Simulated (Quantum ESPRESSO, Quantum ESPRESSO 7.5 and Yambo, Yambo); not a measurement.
**RbBr (Fm-3m): G0W0 with Yambo, start to end**

Aim: the G0W0 gap of RbBr (Fm-3m) on PBE, step by step.

Main program and level: Quantum ESPRESSO 7.5 and Yambo 5.3.0; PBE and many-body steps on it, plane waves.

The database entry behind the starting cell differs from later determinations by our own check (about 0.5 % short), so it need not match the best structure at ambient conditions.

### Step 1. The starting structure

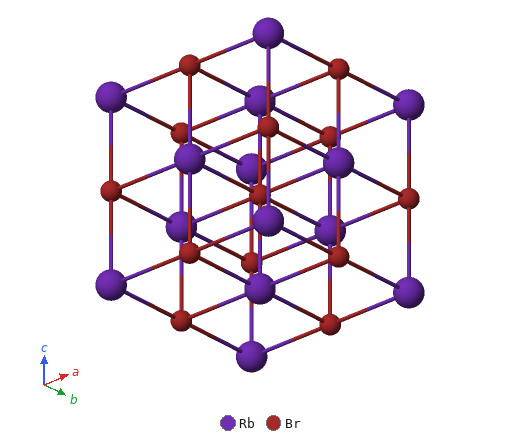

The cell as given, from a free direction (rubidium purple, bromine red). This picture shows the conventional cell, with its axes. Some periodic images of atoms are drawn too.

The cell and positions come from the Crystallography Open Database and are kept as given unless a step says otherwise.

### Step 2. Ground state

This step: Quantum ESPRESSO 7.5; DFT, PBE, plane waves, norm-conserving pseudopotentials.

The ground-state density comes first.

File pw.in:

```
&control
  calculation = 'scf'
  prefix = 'x'
  outdir = 'o'
  pseudo_dir = 'pseudo'
/
&system
  ibrav = 0
  nat = 2
  ntyp = 2
  ecutwfc = 76.0
  nbnd = 18
  force_symmorphic = .true.
/
&electrons
  conv_thr = 1e-10
  electron_maxstep = 80
  mixing_beta = 0.5
/
ATOMIC_SPECIES
  Rb 85.468 Rb.upf
  Br 79.904 Br.upf
CELL_PARAMETERS angstrom
  0.0000000000 3.4270000000 3.4270000000
  3.4270000000 0.0000000000 3.4270000000
  3.4270000000 3.4270000000 -0.0000000000
ATOMIC_POSITIONS crystal
  Rb 0.0000000000 0.0000000000 0.0000000000
  Br 0.5000000000 0.5000000000 0.5000000000
K_POINTS automatic
  6 6 6 0 0 0
```

Launch:

```sh
> OMP_NUM_THREADS=1 mpirun -n 4 pw.x -nk 4 -in pw.in > pw.out
```

What it wrote:

```text
Program PWSCF v.7.5 starts

     This program is part of the open-source Quantum ESPRESSO suite
     for quantum simulation of materials; please cite
         "P. Giannozzi et al., J. Phys.:Condens. Matter 21 395502 (2009);
         "P. Giannozzi et al., J. Phys.:Condens. Matter 29 465901 (2017);
         "P. Giannozzi et al., J. Chem. Phys. 152 154105 (2020);
     in publications or presentations arising from this work. More details at
     Message from routine setup:
     using ibrav=0 with symmetry is DISCOURAGED, use correct ibrav instead

     G-vector sticks info

     bravais-lattice index     =            0
     lattice parameter (alat)  =       9.1586  a.u.
     unit-cell volume          =     543.2114 (a.u.)^3
     number of atoms/cell      =            2
     number of atomic types    =            2
     number of electrons       =        26.00
     number of Kohn-Sham states=           18
     kinetic-energy cutoff     =      76.0000  Ry
     charge density cutoff     =     304.0000  Ry
     scf convergence threshold =      1.0E-10
     mixing beta               =       0.5000
     number of iterations used =            8  plain     mixing
     Exchange-correlation= PBE
                           (   1   4   3   4   0   0   0)

     celldm(1)=   9.158576  celldm(2)=   0.000000  celldm(3)=   0.000000
     celldm(4)=   0.000000  celldm(5)=   0.000000  celldm(6)=   0.000000

     crystal axes: (cart. coord. in units of alat)
               a(1) = (   0.000000   0.707107   0.707107 )
               a(2) = (   0.707107   0.000000   0.707107 )
               a(3) = (   0.707107   0.707107  -0.000000 )

     reciprocal axes: (cart. coord. in units 2 pi/alat)
               b(1) = ( -0.707107  0.707107  0.707107 )
               b(2) = (  0.707107 -0.707107  0.707107 )
               b(3) = (  0.707107  0.707107 -0.707107 )
     Pseudo is Norm-conserving + core correction, Zval =  9.0
     Generated using ONCVPSP code by D. R. Hamann
     Using radial grid of 2308 points,  6 beta functions with:
     Pseudo is Norm-conserving + core correction, Zval = 17.0
     Generated using ONCVPSP code by D. R. Hamann
     Using radial grid of 1098 points,  6 beta functions with:
     Rb                9.00    85.46800     Rb( 1.00)
     Br               17.00    79.90400     Br( 1.00)

     48 Sym. Ops., with inversion, found

   Cartesian axes

     site n.     atom                  positions (alat units)
         1        Rb     tau(   1) = (   0.0000000   0.0000000   0.0000000  )
         2        Br     tau(   2) = (   0.7071068   0.7071068   0.7071068  )

     number of k points=    16
                       cart. coord. in units 2pi/alat
        k(    1) = (   0.0000000   0.0000000   0.0000000), wk =   0.0092593
        k(    2) = (   0.1178511   0.1178511  -0.1178511), wk =   0.0740741
        k(    3) = (   0.2357023   0.2357023  -0.2357023), wk =   0.0740741
        k(    4) = (  -0.3535534  -0.3535534   0.3535534), wk =   0.0370370
        k(    5) = (   0.2357023   0.0000000  -0.0000000), wk =   0.0555556
        k(    6) = (   0.3535534   0.1178511  -0.1178511), wk =   0.2222222
        k(    7) = (  -0.2357023  -0.4714045   0.4714045), wk =   0.2222222
        k(    8) = (  -0.1178511  -0.3535534   0.3535534), wk =   0.2222222
        k(    9) = (   0.0000000  -0.2357023   0.2357023), wk =   0.1111111
        k(   10) = (   0.4714045   0.0000000  -0.0000000), wk =   0.0555556
     [... 4 further rows ...]
        k(   15) = (  -0.1178511  -0.3535534   0.5892557), wk =   0.2222222
        k(   16) = (  -0.7071068   0.2357023   0.0000000), wk =   0.1111111

     Dense  grid:    48671 G-vectors     FFT dimensions: (  54,  54,  54)

     Initial potential from superposition of free atoms

     starting charge      25.9752, renormalised to      26.0000
     Starting wfcs are   14 randomized atomic wfcs +    4 random wfcs

     per-process dynamical memory:    42.0 Mb

     Self-consistent Calculation

     iteration #  1     ecut=    76.00 Ry     beta= 0.50

     Threshold (ethr) on eigenvalues was too large:
     Diagonalizing with lowered threshold

     total energy              =    -325.15258804 Ry
     estimated scf accuracy    <       0.04918918 Ry

     iteration #  2     ecut=    76.00 Ry     beta= 0.50

     total energy              =    -325.16242894 Ry
     estimated scf accuracy    <       0.00291083 Ry

     iteration #  3     ecut=    76.00 Ry     beta= 0.50

     total energy              =    -325.16295240 Ry
     estimated scf accuracy    <       0.00065592 Ry

     iteration #  4     ecut=    76.00 Ry     beta= 0.50

     total energy              =    -325.16304432 Ry
     estimated scf accuracy    <       0.00002130 Ry

     iteration #  5     ecut=    76.00 Ry     beta= 0.50

     total energy              =    -325.16305109 Ry
     estimated scf accuracy    <       0.00000826 Ry

     iteration #  6     ecut=    76.00 Ry     beta= 0.50

     total energy              =    -325.16305317 Ry
     estimated scf accuracy    <       0.00000010 Ry

     iteration #  7     ecut=    76.00 Ry     beta= 0.50

     total energy              =    -325.16305322 Ry
     estimated scf accuracy    <          2.6E-09 Ry

     iteration #  8     ecut=    76.00 Ry     beta= 0.50

     total energy              =    -325.16305322 Ry
     estimated scf accuracy    <          2.4E-09 Ry

     iteration #  9     ecut=    76.00 Ry     beta= 0.50

     total energy              =    -325.16305323 Ry
     estimated scf accuracy    <          2.6E-10 Ry

     iteration # 10     ecut=    76.00 Ry     beta= 0.50

     End of self-consistent calculation

          k = 0.0000 0.0000 0.0000 (  5985 PWs)   bands (ev):

   -55.9828 -55.9828 -55.9808 -55.9808 -55.9808 -22.2901 -10.0526  -6.3615
    -6.3615  -6.3615   2.1322   2.1322   2.1322   6.4965   9.4189   9.4189
     9.4189  10.3081

          k = 0.1179 0.1179-0.1179 (  6099 PWs)   bands (ev):

   -55.9828 -55.9828 -55.9808 -55.9808 -55.9808 -22.2877 -10.0634  -6.3634
    -6.3634  -6.3495   1.8288   2.0377   2.0377   7.1363   9.2855   9.7469
     9.7469  10.7146

          k = 0.2357 0.2357-0.2357 (  6084 PWs)   bands (ev):

   -55.9828 -55.9828 -55.9808 -55.9808 -55.9808 -22.2830 -10.0847  -6.3672
    -6.3672  -6.3258   1.3478   1.8610   1.8610   8.3844   9.4406  10.6605
    10.6605  11.7308

          k =-0.3536-0.3536 0.3536 (  6116 PWs)   bands (ev):

     [... further k-points ...]

     highest occupied, lowest unoccupied level (ev):     2.1322    6.4965

!    total energy              =    -325.16305323 Ry
     estimated scf accuracy    <          5.2E-11 Ry

     The total energy is the sum of the following terms:
     one-electron contribution =    -217.74047561 Ry
     hartree contribution      =     108.04149937 Ry
     xc contribution           =     -58.74476161 Ry
     ewald contribution        =    -156.71931538 Ry

     convergence has been achieved in  10 iterations

     XML data file, charge density, pseudopotentials, collected wavefunctions

=------------------------------------------------------------------------------=
   JOB DONE.
=------------------------------------------------------------------------------=
```

Elapsed: 13 s, on 4 MPI ranks of Arm Neoverse V1, shared host; peak memory 0.33 GiB; 51 s of CPU time.

This step gave:

```yaml
total_energy: -4424.0687 eV
gap: 4.364 eV
k_of_the_valence_top: 0, 0, 0
k_of_the_conduction_bottom: 0, 0, 0
least_direct_gap: 4.364 eV
```

The gap is direct, at Γ.

### Step 3. Bands along the symmetry lines

The cheap functional maps the bands first; the places of the edges decide which points the dearer methods must see.

File pw.in:

```
&control
  calculation = 'bands'
  prefix = 'x'
  outdir = 'o'
  pseudo_dir = 'pseudo'
/
&system
  ibrav = 0
  nat = 2
  ntyp = 2
  ecutwfc = 76.0
  nbnd = 19
  force_symmorphic = .true.
/
&electrons
  conv_thr = 1e-9
  electron_maxstep = 80
  diago_full_acc = .true.
  diago_thr_init = 5e-6
/
ATOMIC_SPECIES
  Rb 85.468 Rb.upf
  Br 79.904 Br.upf
CELL_PARAMETERS angstrom
  0.0000000000 3.4270000000 3.4270000000
  3.4270000000 0.0000000000 3.4270000000
  3.4270000000 3.4270000000 -0.0000000000
ATOMIC_POSITIONS crystal
  Rb 0.0000000000 0.0000000000 0.0000000000
  Br 0.5000000000 0.5000000000 0.5000000000
K_POINTS crystal
  50
  0.00000000 0.00000000 0.00000000 1
  0.06250000 0.00000000 0.06250000 1
  0.12500000 0.00000000 0.12500000 1
  0.18750000 0.00000000 0.18750000 1
  0.25000000 0.00000000 0.25000000 1
  0.31250000 0.00000000 0.31250000 1
  0.37500000 0.00000000 0.37500000 1
  0.43750000 0.00000000 0.43750000 1
  0.50000000 0.00000000 0.50000000 1
  0.51562500 0.03125000 0.51562500 1
  0.53125000 0.06250000 0.53125000 1
  0.54687500 0.09375000 0.54687500 1
  0.56250000 0.12500000 0.56250000 1
  0.57812500 0.15625000 0.57812500 1
  0.59375000 0.18750000 0.59375000 1
  0.60937500 0.21875000 0.60937500 1
  0.62500000 0.25000000 0.62500000 1
  0.37500000 0.37500000 0.75000000 1
  0.32812500 0.32812500 0.65625000 1
  0.28125000 0.28125000 0.56250000 1
  0.23437500 0.23437500 0.46875000 1
  0.18750000 0.18750000 0.37500000 1
  0.14062500 0.14062500 0.28125000 1
  0.09375000 0.09375000 0.18750000 1
  0.04687500 0.04687500 0.09375000 1
  0.00000000 0.00000000 0.00000000 1
  0.06250000 0.06250000 0.06250000 1
  0.12500000 0.12500000 0.12500000 1
  0.18750000 0.18750000 0.18750000 1
  0.25000000 0.25000000 0.25000000 1
  0.31250000 0.31250000 0.31250000 1
  0.37500000 0.37500000 0.37500000 1
  0.43750000 0.43750000 0.43750000 1
  0.50000000 0.50000000 0.50000000 1
  0.50000000 0.46875000 0.53125000 1
  0.50000000 0.43750000 0.56250000 1
  0.50000000 0.40625000 0.59375000 1
  0.50000000 0.37500000 0.62500000 1
  0.50000000 0.34375000 0.65625000 1
  0.50000000 0.31250000 0.68750000 1
  0.50000000 0.28125000 0.71875000 1
  0.50000000 0.25000000 0.75000000 1
  0.50000000 0.21875000 0.71875000 1
  0.50000000 0.18750000 0.68750000 1
  0.50000000 0.15625000 0.65625000 1
  0.50000000 0.12500000 0.62500000 1
  0.50000000 0.09375000 0.59375000 1
  0.50000000 0.06250000 0.56250000 1
  0.50000000 0.03125000 0.53125000 1
  0.50000000 0.00000000 0.50000000 1
```

What it wrote:

```text
[banner, memory and clock lines left out]
Program PWSCF v.7.5 starts

     Atomic positions and unit cell read from directory:
     o/x.save/

     Message from routine setup:
     using ibrav=0 with symmetry is DISCOURAGED, use correct ibrav instead

     G-vector sticks info

     bravais-lattice index     =            0
     lattice parameter (alat)  =       9.1586  a.u.
     unit-cell volume          =     543.2114 (a.u.)^3
     number of atoms/cell      =            2
     number of atomic types    =            2
     number of electrons       =        26.00
     number of Kohn-Sham states=           19
     kinetic-energy cutoff     =      76.0000  Ry
     charge density cutoff     =     304.0000  Ry
     Exchange-correlation= PBE
                           (   1   4   3   4   0   0   0)

     celldm(1)=   9.158576  celldm(2)=   0.000000  celldm(3)=   0.000000
     celldm(4)=   0.000000  celldm(5)=   0.000000  celldm(6)=   0.000000

     crystal axes: (cart. coord. in units of alat)
               a(1) = (   0.000000   0.707107   0.707107 )
               a(2) = (   0.707107   0.000000   0.707107 )
               a(3) = (   0.707107   0.707107  -0.000000 )

     reciprocal axes: (cart. coord. in units 2 pi/alat)
               b(1) = ( -0.707107  0.707107  0.707107 )
               b(2) = (  0.707107 -0.707107  0.707107 )
               b(3) = (  0.707107  0.707107 -0.707107 )
     Pseudo is Norm-conserving + core correction, Zval =  9.0
     Generated using ONCVPSP code by D. R. Hamann
     Using radial grid of 2308 points,  6 beta functions with:
     Pseudo is Norm-conserving + core correction, Zval = 17.0
     Generated using ONCVPSP code by D. R. Hamann
     Using radial grid of 1098 points,  6 beta functions with:
     Rb                9.00    85.46800     Rb( 1.00)
     Br               17.00    79.90400     Br( 1.00)

     48 Sym. Ops., with inversion, found

   Cartesian axes

     site n.     atom                  positions (alat units)
         1        Rb     tau(   1) = (   0.0000000   0.0000000   0.0000000  )
         2        Br     tau(   2) = (   0.7071068   0.7071068   0.7071068  )

     number of k points=    50
                       cart. coord. in units 2pi/alat
        k(    1) = (   0.0000000   0.0000000   0.0000000), wk =   0.0400000
        k(    2) = (   0.0000000   0.0883883   0.0000000), wk =   0.0400000
        k(    3) = (   0.0000000   0.1767767   0.0000000), wk =   0.0400000
[...]
[... 38 further rows ...]
        k(   49) = (   0.0441942   0.7071068   0.0000000), wk =   0.0400000
        k(   50) = (   0.0000000   0.7071068   0.0000000), wk =   0.0400000

     Dense  grid:    48671 G-vectors     FFT dimensions: (  54,  54,  54)

     The potential is recalculated from file :
     o/x.save/charge-density

     Starting wfcs are   14 randomized atomic wfcs +    5 random wfcs

     Band Structure Calculation

     End of band structure calculation

          k = 0.0000 0.0000 0.0000 (  5985 PWs)   bands (ev):

   -55.9826 -55.9826 -55.9807 -55.9807 -55.9807 -22.2901 -10.0526  -6.3615
    -6.3615  -6.3615   2.1322   2.1322   2.1322   6.4965   9.4189   9.4189
     9.4189  10.3081  10.3082

          k = 0.0000 0.0884 0.0000 (  6070 PWs)   bands (ev):

   -55.9826 -55.9826 -55.9807 -55.9807 -55.9807 -22.2896 -10.0546  -6.3642
[...]
9.5187  10.3390  10.4338

          k = 0.0000 0.1768 0.0000 (  6066 PWs)   bands (ev):

[...]
9.8118  10.4295  10.7897

          k =-0.0000 0.2652 0.0000 (  6074 PWs)   bands (ev):

[...]
k = 0.0000 0.4419-0.0000 (  6090 PWs)   bands (ev):

[...]
k =-0.0000 0.5303 0.0000 (  6086 PWs)   bands (ev):

[...]
k = 0.0000 0.6187-0.0000 (  6086 PWs)   bands (ev):

[...]
k = 0.4640 0.4640-0.0000 (  6051 PWs)   bands (ev):

[...]
k = 0.3315 0.3315-0.0000 (  6079 PWs)   bands (ev):

[...]
k = 0.3094 0.7071-0.0000 (  6052 PWs)   bands (ev):

[...]
k = 0.2210 0.7071-0.0000 (  6066 PWs)   bands (ev):

[...]
k = 0.1768 0.7071-0.0000 (  6062 PWs)   bands (ev):

[...]
k = 0.0442 0.7071 0.0000 (  6056 PWs)   bands (ev):

[...]
11.3692  11.5546  12.9881

          k = 0.0000 0.7071 0.0000 (  6074 PWs)   bands (ev):

   -55.9826 -55.9826 -55.9807 -55.9807 -55.9807 -22.2780  -9.9993  -6.5435
    -6.4335  -6.4335   1.6599   1.9738   1.9738   7.7485   9.2663  11.3356
    11.3440  11.5759  12.9667

     XML data file, pseudopotentials, collected wavefunctions
```

Elapsed: 12 s, on 4 MPI ranks; peak memory 0.27 GiB.

This step gave:

| Item | Value |
| --- | --- |
| gap | 4.364 eV |
| k of the valence top | 0, 0, 0 |
| k of the conduction bottom | 0, 0, 0 |
| least direct gap | 4.364 eV |

The gap is 4.364 eV, as in the run before at this level.

Electronic bands along the path, in eV, zero at the top of the highest filled band:

```
    point  band 10  band 11  band 12  band 13  band 14  band 15  band 16  band 17
        Γ    -8.49     0.00     0.00     0.00     4.36     7.29     7.29     7.29
        X    -8.57    -0.47    -0.16    -0.16     5.62     7.13     9.20     9.21
        U    -8.52    -0.49    -0.41    -0.26     6.35     8.13     8.16     8.87
jump to K    -8.52    -0.49    -0.41    -0.26     6.35     8.13     8.16     8.87
        Γ    -8.49     0.00     0.00     0.00     4.36     7.29     7.29     7.29
        L    -8.45    -0.99    -0.35    -0.35     6.82     7.72     9.49     9.49
        W    -8.48    -0.49    -0.35    -0.35     7.09     7.09     8.27     8.62
        X    -8.57    -0.47    -0.16    -0.16     5.62     7.13     9.20     9.21
```

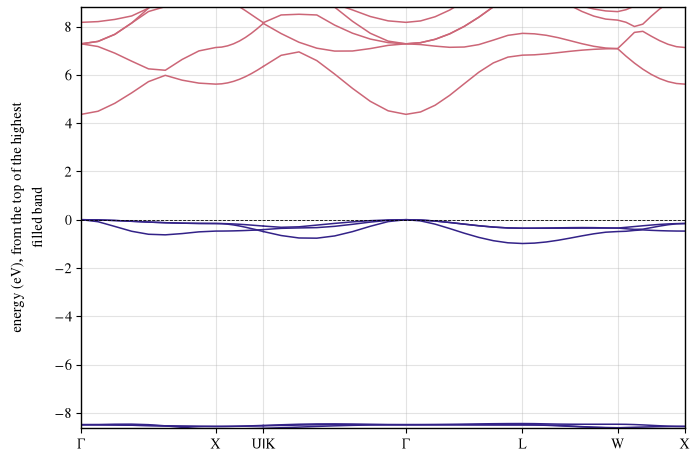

Electronic bands along the path; lines of filled and empty bands in two colours.

(Continued in part 2 of 2.)

[Paths, hosts, dates, memory and timing lines, banners, echoed tables and standing remarks are left out of the program output.]

[Logs are printed without paths, hosts, clocks, repeated set-up lines and the standing remarks that a program may print on its own settings, such as how far it seeks lower states.]

[Runs of the session that timed out or met a known fault of the program may be left out.]

[Hosts, paths, dates, database ids (printed as entryN), source tags and the programs' standing remarks are cut or masked in the printed files.]
